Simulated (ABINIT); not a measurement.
# BN: electron bands

BN, trigonal, space group R3m (No. 160), with a = 2.502 Å and c = 10.119 Å. These bands were calculated in ABINIT with the LDA functional (a plane-wave cutoff of 980 eV). Dots are the computed points. Zero is the top of the valence band.

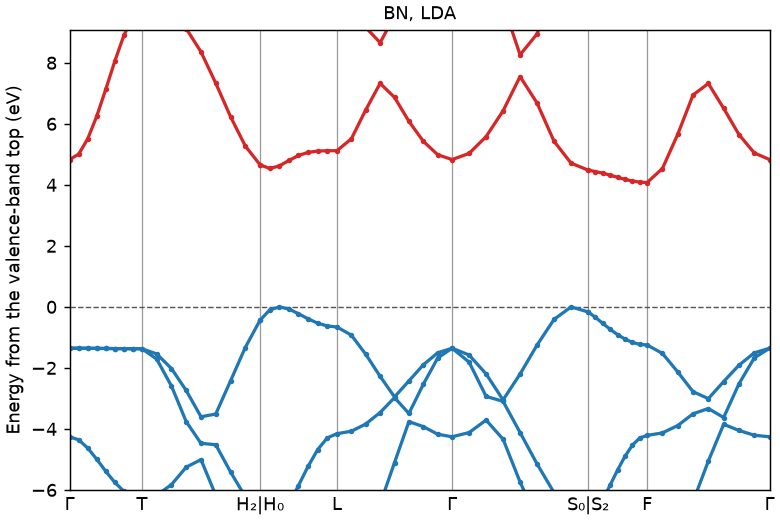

## Exercises

1. Where on the path is the highest filled state?
2. Where is the bottom of the conduction band?
3. Is the gap on this path direct, and how large is it?

## Answers

1. Between H₀ and L (about 25 % of the way from H₀). Another maximum, between S₀ and Γ (about 13 % of the way from S₀), lies only 2 meV lower.
2. At F.
3. Indirect, 4.08 eV; the smallest vertical gap is 4.62 eV.

Gaps from LDA tend to fall short of measured ones, often by a third or more.

Measured cost of this study's runs, whether or not they are used above (ABINIT, LDA, BN, 2 atoms, cutoff 36 Ha), all on 4 MPI ranks of Arm Neoverse V2, shared host:

| run | k-mesh | wall time |
| --- | --- | --- |
| SCF | 10×10×10 | 16 s |
| bands | – | 5.2 s |

Each time is that of one step. Some steps read the files of earlier runs, which need not all be listed here.
